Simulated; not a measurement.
# MnTlF$_{3}$ (charge +0.5): single-point calculation

- system: MnTlF$_{3}$ (Cm, 5 atoms in the cell, total charge +0.5)
- method: DFT PBE, scalar-relativistic, plane waves, PAW, spin-polarised

The structure derives from a Materials Project entry. Figures and captions count atoms from 1; the log counts them from 0 in places.

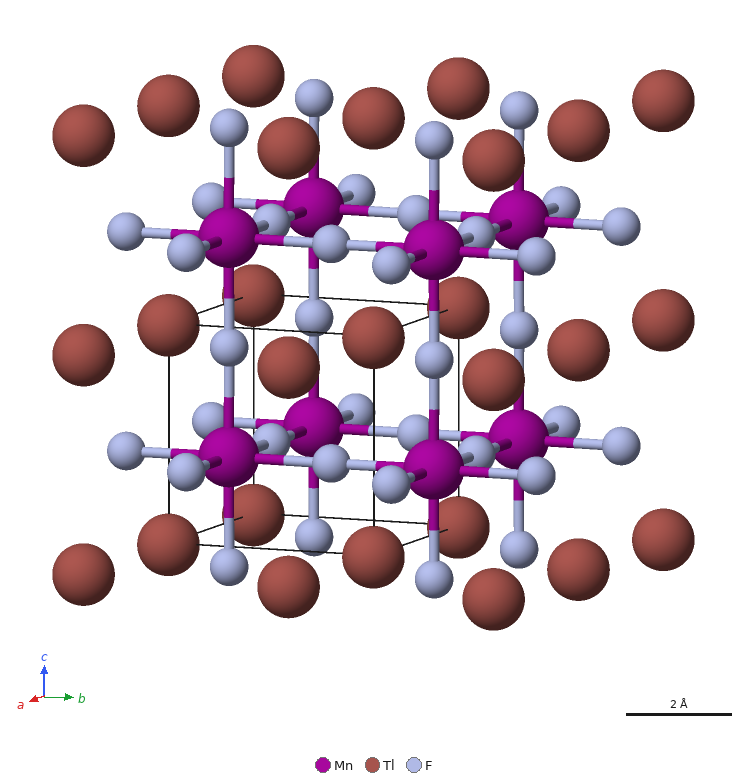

Figure 1. The input geometry (ball-and-stick view of the cell of the calculation, repeated 2 × 2 × 2, seen slightly off an axis). An atom can appear more than once, as a periodic image.

### The input
```yaml
crystal:
  lattice:
    - [2.9952884979, -2.9950937515, 0.0]
    - [2.9952884979, 2.9950937515, 0.0]
    - [-0.0018581526, 0.0, 4.2336875318]
  atoms:
    - { symbol: Mn, position: [0.4977693, 0.4977693, 0.48808947], spin: 4.18 }
    - { symbol: Tl, position: [0.99551631, 0.99551631, 0.9906768] }
    - { symbol: F, position: [0.99807634, 0.49752358, 0.48642039], spin: 0.08 }
    - { symbol: F, position: [0.50078372, 0.50078372, 0.98767386], spin: 0.08 }
    - { symbol: F, position: [0.49752358, 0.99807634, 0.48642039], spin: 0.08 }
magnetization:
  spin_polarized: true
total_charge: 0.5
basis:
  ecutwfc: 420
  fft_grid_basis: typed
kpoints:
  mp_grid: { grid: [6, 6, 6] }
hamiltonian:
  xc: pbe
  pseudopotentials: { kind: paw }
scf:
  occupations: { method: gaussian, width: 0.05 }
output:
  forces: true
  stress: true
  eigenvalues: true
  bader: true
  write_density: true
  volumetric_format: npy
  populations: true
```

Hardware: 2 threads of Arm Neoverse N1, 98 GiB of memory available, shared host.

Run as:
```bash
dft run input.yaml --threads 2 --pin off --max-ram 4096MiB --backend cpu --events-out ev --progress --plain --runs-dir out
```

### Output
```
Engine: dft, aarch64-unknown-linux-gnu
Pseudopotentials: kind: paw
Pseudopotential: Mn, paw, valence charge 15, recommended cutoff 420 eV (normal), Mn.paw
Pseudopotential: Tl, paw, valence charge 13, recommended cutoff 420 eV (normal), Tl.paw
Pseudopotential: F, paw, valence charge 7, recommended cutoff 420 eV (normal), F.paw
Functional definition: PBE
  parameter kappa = 0.804
  parameter beta = 0.06672455060314922
  exchange = pbe_x(kappa = kappa, mu = beta*pi^2/3)
  correlation = pbe_c(beta = beta)
Crystal: 5 atoms, lattice volume = 75.962 Å³
Basis set: ecut = 420 eV, 1503 PW (Γ), exchange–correlation on 60×60×60 points (8 copies of the dense FFT grid, shifted against one another)
Bands: 32, of which v1, the nominal top of the filled ones, is band 24 counted from 1 (23 counted from 0)
Symmetry: 2 space group operations
Space group: Cm (ITA 8), of the structure as read, at distance tolerance 4.2e-5 Å
Magnetic group: BNS 8.32 (UNI 39), of the structure as read, at distance tolerance 4.2e-5 Å
k-points: 68 of 216 (time reversal used)
Non-local potential: Mn, projectors of the file, l = 0: 3, l = 1: 2, l = 2: 3, l = 3: 1
Non-local potential: Tl, projectors of the file, l = 0: 2, l = 1: 2, l = 2: 2, l = 3: 1
Non-local potential: F, projectors of the file, l = 0: 2, l = 1: 2, l = 2: 1
PAW form: soft (Blöchl's): semilocal exchange-correlation on the pseudo side does not see the compensation charge
PAW one-centre angular grid: Mn, 590 points (default); XC on 64 Gauss nodes
PAW one-centre angular grid: Tl, 590 points (default); XC on 64 Gauss nodes
PAW one-centre angular grid: F, 110 points (default); XC on 64 Gauss nodes
Initial density: superposition of atomic densities (chi_scale 0.1, normalization cell, long waves kept (reshape's long-wave potential 0.07 eV rms))
Starting moments: Σ|m| = 4.42 μB on 4 of 5 sites
Initial wavefunctions: pseudopotential atomic-orbital guess
Functional: x = pbe(κ = 0.804, μ = 0.2195149727645171), c = pbe(β = 0.06672455060314922)
SCF iter   1: F=—  HF=-17783.896498 eV  |F-HF|=—  |Δ(HF+E_count)|=         —  Δρ=1.42e-1 (↑1.38e-1 ↓1.42e-1)  dr2=5.33e1  dr2_m=2.68e-1  M=4.448 μB ∫|m|=4.451 μB  β_m=0.30  ethr=3.10e-3  ⟨swp⟩=6.1  Hψ=16924  notcnv=0
Mixer restart at iter 1: flushing history
preconditioner: auto → Kerker (q_TF=auto, 2.532 Å⁻¹)  [metal: Δε(μ)=0.003 eV  Ē_g=12.782 eV  σ=0.050 eV  W_gap=0.04  n_scr=18 (ndim 8)  ℏωp=27.1 eV  f_vac=0.000  D(μ)=3.62/eV (n_scr^D=26)]
spin=Collinear: Kerker preconditioning applied to the charge; magnetization (m = ρ↑ − ρ↓) channel mixes plain (no charge-response kernel on spin).
SCF iter   2: F=—  HF=-17775.260701 eV  |F-HF|=—  |Δ(HF+E_count)|=    8.64e0  Δρ=6.22e-2 (↑6.22e-2 ↓4.04e-2)  dr2=9.57e0  dr2_m=2.25e-1  M=4.500 μB ∫|m|=4.507 μB  β_m=0.38  ethr=3.10e-3  ⟨swp⟩=3.6  Hψ=10684  notcnv=0  defer=264
SCF iter   3: F=—  HF=-17772.931337 eV  |F-HF|=—  |Δ(HF+E_count)|=    2.33e0  Δρ=2.28e-2 (↑2.28e-2 ↓1.99e-2)  dr2=1.49e0  dr2_m=6.53e-2  M=4.500 μB ∫|m|=4.520 μB  β_m=0.60  ethr=3.10e-3  ⟨swp⟩=2.8  Hψ=9680  notcnv=0  defer=230
SCF iter   4: F=—  HF=-17773.907909 eV  |F-HF|=—  |Δ(HF+E_count)|=   9.77e-1  Δρ=1.49e-2 (↑9.14e-3 ↓1.49e-2)  dr2=3.77e-1  dr2_m=1.22e-2  M=4.500 μB ∫|m|=4.528 μB  β_m=0.67  ethr=3.08e-3  ⟨swp⟩=2.1  Hψ=8272  notcnv=0  defer=222
SCF iter   5: F=—  HF=-17774.113629 eV  |F-HF|=—  |Δ(HF+E_count)|=   2.06e-1  Δρ=8.99e-3 (↑3.32e-3 ↓8.99e-3)  dr2=1.35e-1  dr2_m=1.09e-2  M=4.500 μB ∫|m|=4.532 μB  β_m=0.83  ethr=7.77e-4  ⟨swp⟩=2.5  Hψ=7321  notcnv=0  defer=206
SCF iter   6: F=—  HF=-17774.114211 eV  |F-HF|=—  |Δ(HF+E_count)|=   5.83e-4  Δρ=2.04e-3 (↑1.83e-3 ↓2.04e-3)  dr2=1.78e-2  dr2_m=2.08e-4  M=4.500 μB ∫|m|=4.534 μB  β_m=0.86  ethr=2.78e-4  ⟨swp⟩=2.1  Hψ=7141  notcnv=0  defer=214
SCF iter   7: F=—  HF=-17774.112946 eV  |F-HF|=—  |Δ(HF+E_count)|=   1.26e-3  Δρ=1.02e-3 (↑1.02e-3 ↓7.89e-4)  dr2=4.39e-3  dr2_m=1.49e-4  M=4.500 μB ∫|m|=4.535 μB  β_m=0.93  ethr=3.67e-5  ⟨swp⟩=2.4  Hψ=6933  notcnv=0  defer=204
SCF iter   8: F=—  HF=-17774.111525 eV  |F-HF|=—  |Δ(HF+E_count)|=   1.42e-3  Δρ=4.74e-4 (↑3.60e-4 ↓4.74e-4)  dr2=2.58e-4  dr2_m=8.17e-5  M=4.500 μB ∫|m|=4.535 μB  β_m=0.97  ethr=9.04e-6  ⟨swp⟩=2.0  Hψ=7369  notcnv=0  defer=206
SCF iter   9: F=—  HF=-17774.111597 eV  |F-HF|=—  |Δ(HF+E_count)|=   7.20e-5  Δρ=8.67e-5 (↑8.67e-5 ↓7.76e-5)  dr2=2.02e-5  dr2_m=1.20e-6  M=4.500 μB ∫|m|=4.535 μB  β_m=0.98  ethr=5.33e-7  ⟨swp⟩=2.0  Hψ=6113  notcnv=0  defer=207
SCF iter  10: F=—  HF=-17774.111327 eV  |F-HF|=—  |Δ(HF+E_count)|=   2.71e-4  Δρ=5.15e-5 (↑3.74e-5 ↓5.15e-5)  dr2=3.83e-6  dr2_m=2.45e-7  M=4.500 μB ∫|m|=4.535 μB  β_m=0.99  ethr=4.16e-8  ⟨swp⟩=2.0  Hψ=7549  notcnv=0  defer=208
SCF iter  11: F=—  HF=-17774.111331 eV  |F-HF|=—  |Δ(HF+E_count)|=   4.13e-6  Δρ=2.57e-5 (↑2.57e-5 ↓2.38e-5)  dr2=1.07e-6  dr2_m=2.12e-8  M=4.500 μB ∫|m|=4.535 μB  β_m=0.91  ethr=7.89e-9  ⟨swp⟩=2.0  Hψ=7508  notcnv=0  defer=208
SCF iter  12: F=—  HF=-17774.111331 eV  |F-HF|=—  |Δ(HF+E_count)|=   3.12e-7  Δρ=7.43e-6 (↑6.98e-6 ↓7.43e-6)  dr2=1.42e-7  dr2_m=5.88e-10  M=4.500 μB ∫|m|=4.535 μB  β_m=0.92  ethr=2.21e-9  ⟨swp⟩=2.0  Hψ=7094  notcnv=0  defer=208
SCF iter  13: F=-17774.111331 eV  HF=-17774.111331 eV  |F-HF|=3.31e-10  |Δ(HF+E_count)|=   1.49e-7  Δρ=7.18e-6 (↑7.18e-6 ↓2.50e-6)  dr2=2.77e-8  dr2_m=6.74e-9  M=4.500 μB ∫|m|=4.535 μB  ethr=2.06e-10  ⟨swp⟩=7.9  Hψ=17837  notcnv=0
SCF 1 converged in 13 iterations: F = -17774.111331 eV  dr2 = 2.77e-8
  greatest PAW one-centre occupation: 1.002 electrons in one spin orbital (limit 2), on the Mn atom at site 0 (counted from 0), in its partial waves of l = 1
```

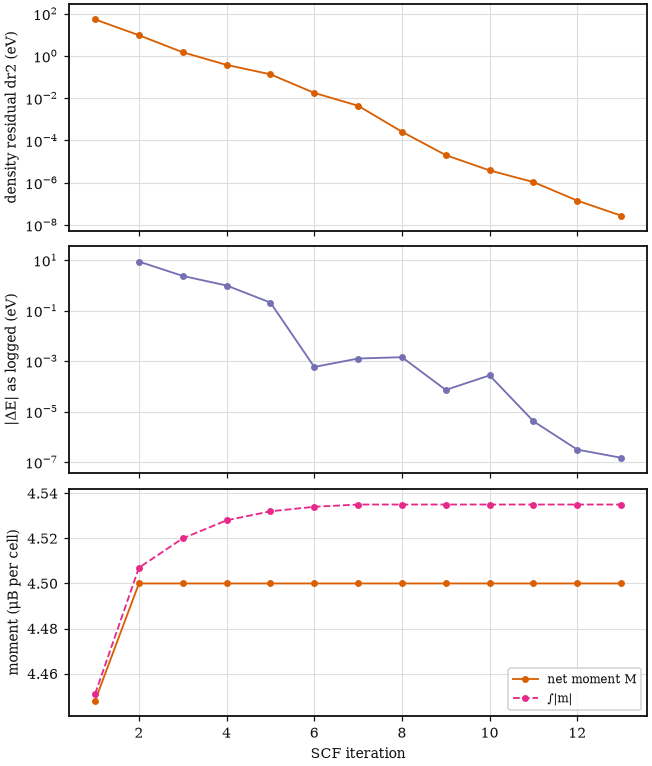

Figure 2. Convergence of the self-consistent field: density residual dr2, size of the energy change and magnetic moment against the SCF iteration. The residual falls at every step. The net moment stays at 4.5 μB per cell.

```
SCF converged after 13 iterations
Magnetization: 4.5000 μB (26.5000 up, 22.0000 down)
Absolute magnetization: 4.5366 μB (∫|ρ↑−ρ↓|, with the PAW one-centre terms)
Spin contamination: 0.0286 ħ² per cell (⟨S²⟩ above its minimum at these occupations)
Per-site moments (μB) at R_I (Å): [(3.8851068908535433, 0.8725008468087592), (-0.0006029017853616488, 1.222549086520871), (0.04034294521773646, 0.8731095899717262), (0.04013172589098321, 0.8725008468087592), (0.040342945217737354, 0.8731095899717262)]
Free energy (F): -17774.111331 eV
Harris-Foulkes:  -17774.111331 eV  (|F-HF|=3.31e-10)
Internal energy: -17774.107273 eV  (E = F + TS)
E sigma→0 (E₀):  -17774.109302 eV
Entropy (-TS):   -0.004058 eV (-0.812 meV/atom)
Fermi energy:    6.588684 eV
--- Per-component energies (eV) ---
  E_band       = -438.598350
  E_kinetic    = 1237.011756
  E_local      = -5051.131003  (includes V_loc(G=0)·N_el)
  E_nonlocal   = 786.993683
  E_hartree    = 1970.833475
  E_xc         = -576.116693
  E_vxc        = -583.657785  (∫ρ·V_xc dr)
  E_paw        = -12066.010212  (= ΣΔE_a)
  E_vpaw       = -769.490493  (= ΣTr[D̂ρ^β])
  E_aug_tail   = 0.006106  (compensation charges beyond the density's cutoff)
  E_ewald      = -4075.694383
  E_smearing   = -0.004058  (= −TS)
  E_closure    = -0.000000  (closes the sum)
  E_deformation_potential = 6.989267  (in the stress; not in F)
  Σ components = -17774.111331   (vs F -17774.111331, Δ=0.00e0)
--- Forces (eV/Å), atoms counted from 1 ---
  atom   1  Mn     0.00527186    -0.00000000    -0.00541405
  atom   2  Tl     0.03003086    -0.00000000    -0.02453010
  atom   3  F      0.00513481    -0.00237297     0.01784675
  atom   4  F     -0.04555325     0.00000000    -0.00576764
  atom   5  F      0.00513481     0.00237297     0.01784675
  max |Σ_I F_I| component: 1.91e-5 eV/Å
--- Stress (GPa, compression-positive) ---
       -0.848905       0.000000       0.013553
        0.000000      -0.850769      -0.000000
        0.013553      -0.000000      -0.847478
  P = ⅓ Tr σ = -0.8491 GPa (-8.491 kbar)
--- Band table (eV; the first three rows and the last of 136) ---
  k-point 0 ↑: bands = ["-75.0127", "-43.7144", "-43.7130", "-43.7130", "-16.1322", "-15.7149", "-15.7106", "-2.4063", "-2.4061", "-2.3461", "-2.3459", "-2.3458", "1.4139", "1.4173", "1.4176", "3.0677", "3.1720", "3.1723", "3.1789", "3.1902", "3.1911", "3.1928", "4.1878", "4.1890", "4.1891", "4.8221", "4.8233", "12.1740", "14.0677", "14.0710", "14.0750", "17.3796"]
  k-point 1 ↑: bands = ["-75.0127", "-43.7148", "-43.7130", "-43.7130", "-16.1003", "-15.7250", "-15.7093", "-2.4193", "-2.3867", "-2.3668", "-2.3667", "-2.3449", "1.1528", "1.4791", "1.4795", "2.2598", "2.9327", "2.9334", "3.1933", "3.2116", "3.2120", "3.9612", "4.1882", "4.4260", "4.4263", "4.8227", "5.2778", "11.7918", "13.7690", "14.0226", "14.0257", "17.6124"]
  k-point 2 ↑: bands = ["-75.0127", "-43.7156", "-43.7130", "-43.7129", "-16.0277", "-15.7537", "-15.7066", "-2.4456", "-2.4077", "-2.4076", "-2.3473", "-2.3423", "0.7272", "1.5862", "1.6339", "1.6357", "2.5478", "2.5478", "3.1925", "3.2715", "3.2718", "4.1866", "4.7631", "4.7647", "4.8240", "4.8796", "5.8428", "10.6125", "13.9286", "13.9313", "14.3458", "18.1587"]
  k-point 67 ↓: bands = ["-70.2517", "-39.0549", "-39.0516", "-39.0515", "-15.6885", "-15.6816", "-15.6815", "-2.3615", "-2.3613", "-2.3612", "-2.2919", "-2.2917", "0.3435", "1.6224", "1.6287", "1.7697", "1.7710", "1.7737", "3.7553", "3.7573", "3.7589", "4.2698", "9.1989", "9.1991", "9.1995", "10.4307", "10.4316", "12.7229", "12.7256", "12.7271", "16.0134", "16.0135"]
--- Löwdin populations: 5 sites ---
  site symbol       q [e]    m [muB]
     0     Mn     13.3833     4.3220
     1     Tl     12.4647     0.0025
     2      F      7.5136     0.0509
     3      F      7.5133     0.0507
     4      F      7.5136     0.0509
  spilling = 0.002301 (of n_electrons = 48.500000)
--- Bader charges: 5 sites ---
  site symbol  charge [e]  shift [e]    m [muB]
     0     Mn      1.8232     0.0008     4.2620
     1     Tl      0.9078     0.0000     0.0007
     2      F     -0.7438     0.0003     0.0791
     3      F     -0.7435     0.0003     0.0790
     4      F     -0.7438     0.0003     0.0791
  estimated error of the sums over rays = 2.4e-4 e
```

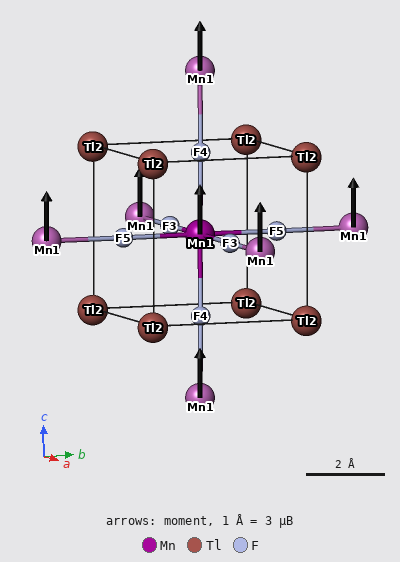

Figure 3. Magnetic moments of the sites as black arrows (ball-and-stick view of the cell of the calculation, seen slightly off an axis; neighbours outside the cell are drawn fainter; atoms are numbered from 1 in the order of the input); small moments hardly show. The run is collinear, so the axis drawn is arbitrary. Site moments: Mn1 (3.89 μB). They are counted near the atoms and needn't add up to the moment of the cell.

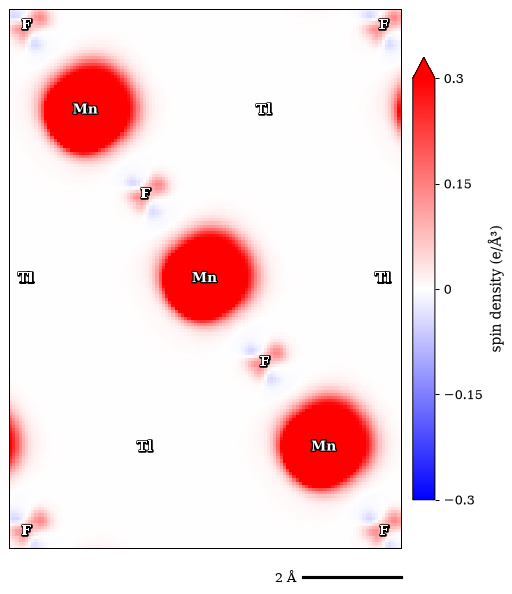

Figure 4. Spin density (up minus down) on the (110) plane of the conventional cell. Atoms in the plane: Mn, Tl and F. The cell of the calculation (5 atoms) carries 4.5 μB net. Core electrons are frozen (PAW), so the fields are smoothed inside the atomic spheres.

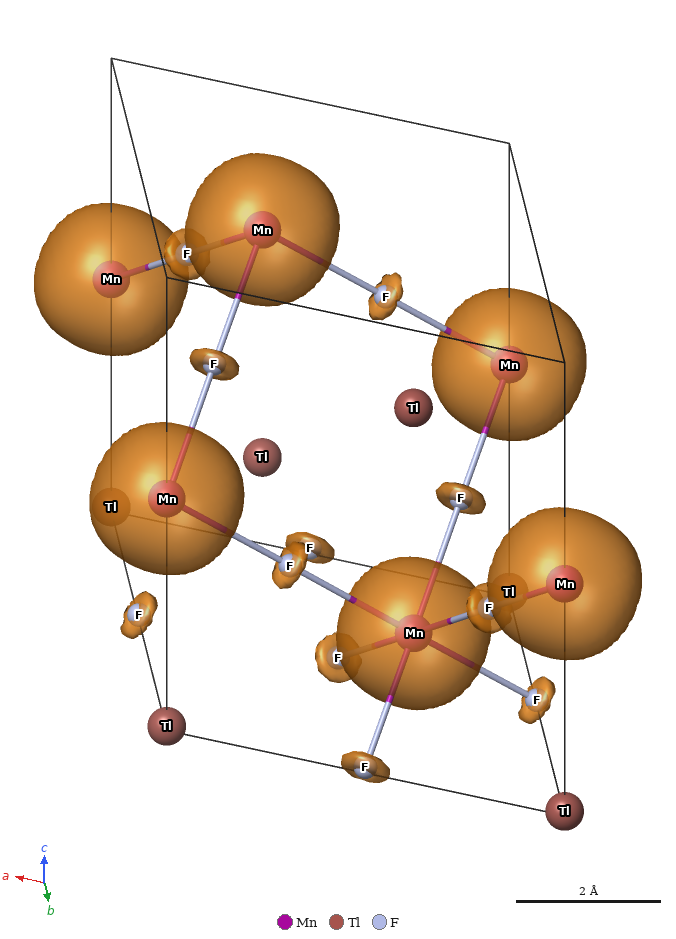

Figure 5. Isosurface of the magnetisation density (up minus down) at +0.1 e/Å³ (orange), seen at an oblique angle. Sticks mark near contacts. The outline is the cell set on symmetry axes. The cell of the calculation (5 atoms) carries 4.5 μB net.

### Key numbers

```json
{"quantity": "outcome", "value": "converged"}
{"quantity": "space group (tolerance 0.01 Å)", "value": "Cm (8)"}
{"quantity": "electrons treated", "value": "48.500"}
{"quantity": "free energy", "value": "−17774.1113 eV"}
{"quantity": "Fermi energy", "value": "6.589 eV"}
{"quantity": "gap on the k-point mesh", "value": "none (metallic)"}
{"quantity": "net moment of the cell", "value": "4.50 μB"}
{"quantity": "integrated absolute moment", "value": "4.54 μB"}
{"quantity": "pressure", "value": "−0.85 GPa"}
{"quantity": "largest force (length of the vector)", "value": "0.046 eV/Å"}
{"quantity": "wall time", "value": "74 s (CPU time 2.4 min)"}
{"quantity": "peak memory", "value": "0.52 GiB"}
```

The cell is charged and computed with a neutralising background, so its energy and pressure depend on the cell and aren't those of a real crystal. Spin–orbit coupling is left out, which matters for Tl.
